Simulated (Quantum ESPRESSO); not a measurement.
# How the atoms sit in TlInTe₂

TlInTe₂ (space group I4/mcm, No. 140), with a = 8.801 Å and c = 7.373 Å. The picture shows the structure after relaxing cell and atoms with revPBE in Quantum ESPRESSO.

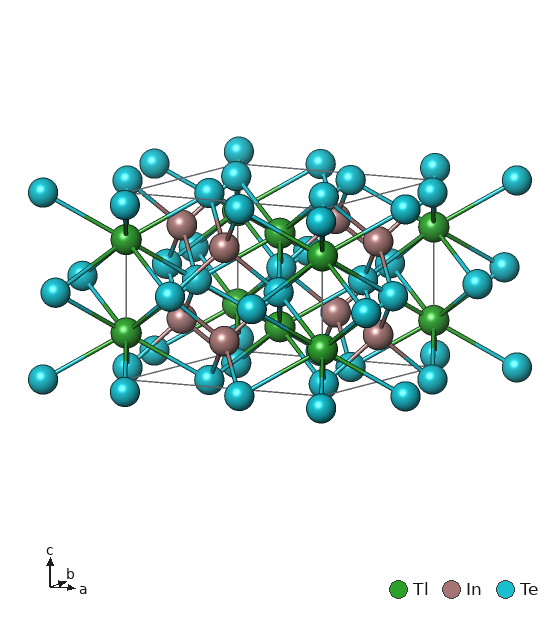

The frame is the conventional cell. Atoms beyond the cell are drawn where they complete the neighbours of those inside.

**How many Te atoms surround each Tl, and how are they arranged?** Eight Te, at the corners of a square antiprism, 3.73 Å away.

**By how many Te atoms is In surrounded, and in which shape?** Four Te, at the corners of a distorted tetrahedron, 2.87 Å away.

**And seen from Te: to which atoms is it bound?** To two In and four Tl.

The run (Quantum ESPRESSO's pw.x, cell relaxation, revPBE, TlInTe2, 8 atoms, k-mesh 4×4×4, cutoff 612.3 eV) took 5.4 min on 8 MPI ranks of Arm Neoverse V2, shared host.

[This study's Quantum ESPRESSO runs used version 7.5.]
